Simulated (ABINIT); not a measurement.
**SnS2 (P-3m1): how ε∞ follows the gap**

The empty bands of SnS2 (P-3m1) are shifted up rigidly by Δ, and ε∞ along x is computed for each shift. x, y and z are the Cartesian axes of the input cell.

Cell: a, b, c = 3.639, 3.639, 5.868 Å (primitive vectors), 3 atoms.

Method: ABINIT 10.8.3, PBE, independent particles, k-mesh 12×12×6, Lorentzian half width 0.04 eV.

Launch of the response step: `optic optic.abi`. The series took 6.0 min in all, its band step included, on 4 threads of AMD EPYC (Zen 3) (shared host).

```tsv
Δ (eV)	ε∞ along x
0.00	?
0.40	8.337
0.80	7.824
1.20	7.384
1.60	7.002
2.00	6.666
```

With one effective transition at E₀ and fixed dipole strength, ε∞ − 1 = A/(E₀ + Δ), so 1/(ε∞ − 1) is linear in Δ.

Working, on the rows shown:

| x = Δ (eV) | y = 1/(ε∞ − 1) |
| --- | --- |
| 0.4 | 0.136295 |
| 0.8 | 0.146542 |
| 1.2 | 0.156642 |
| 1.6 | 0.166611 |
| 2 | 0.176491 |

Means: x̄ = 1.2, ȳ = 0.15652. Σ(x − x̄)(y − ȳ) = 0.04018, Σ(x − x̄)² = 1.6. Slope = 0.04018 / 1.6 = 0.02512; intercept = ȳ − slope · x̄ = 0.12638. Turned back into ε∞ along x, the line misses the rows shown by at most 0.0069.

**Question.** What does the fit predict for the withheld row, and how well does it do?

**Answer.** At x = 0 the line gives y = 0.12638, that is 8.913. The run gave 8.947, so the extrapolation is off by 0.034, 1.5 % of the range in the table.

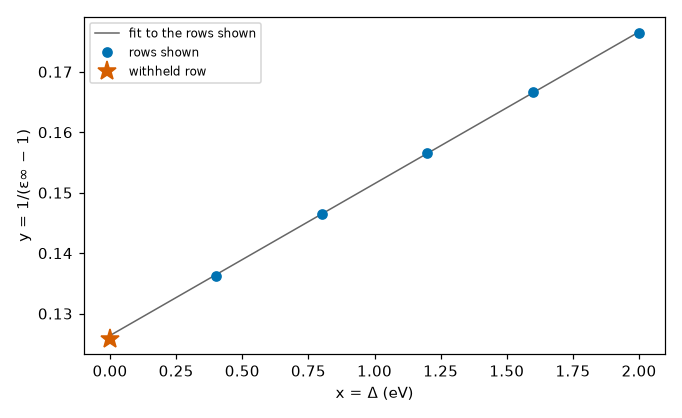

Refitted with all rows, the slope is 0.02531 and the intercept 0.12609. These give E₀ = intercept/slope = 5.0 eV, far above the least direct gap of 1.95 eV: most of the screening comes from transitions well over the edge. Over the first step ε∞ falls by 17 % per eV. The cell comes from an older database entry, whose edges can be off by a per cent or so. Excitons are left out and so are local fields; PBE gaps are as a rule too small. The values come from a sum over the points of one k-mesh and carry its error, which grows as the direct gap shrinks. Spin-orbit coupling is left out.

[Logs are printed without paths, hosts, clocks, repeated set-up lines and the standing remarks that a program may print on its own settings, such as how far it seeks lower states.]
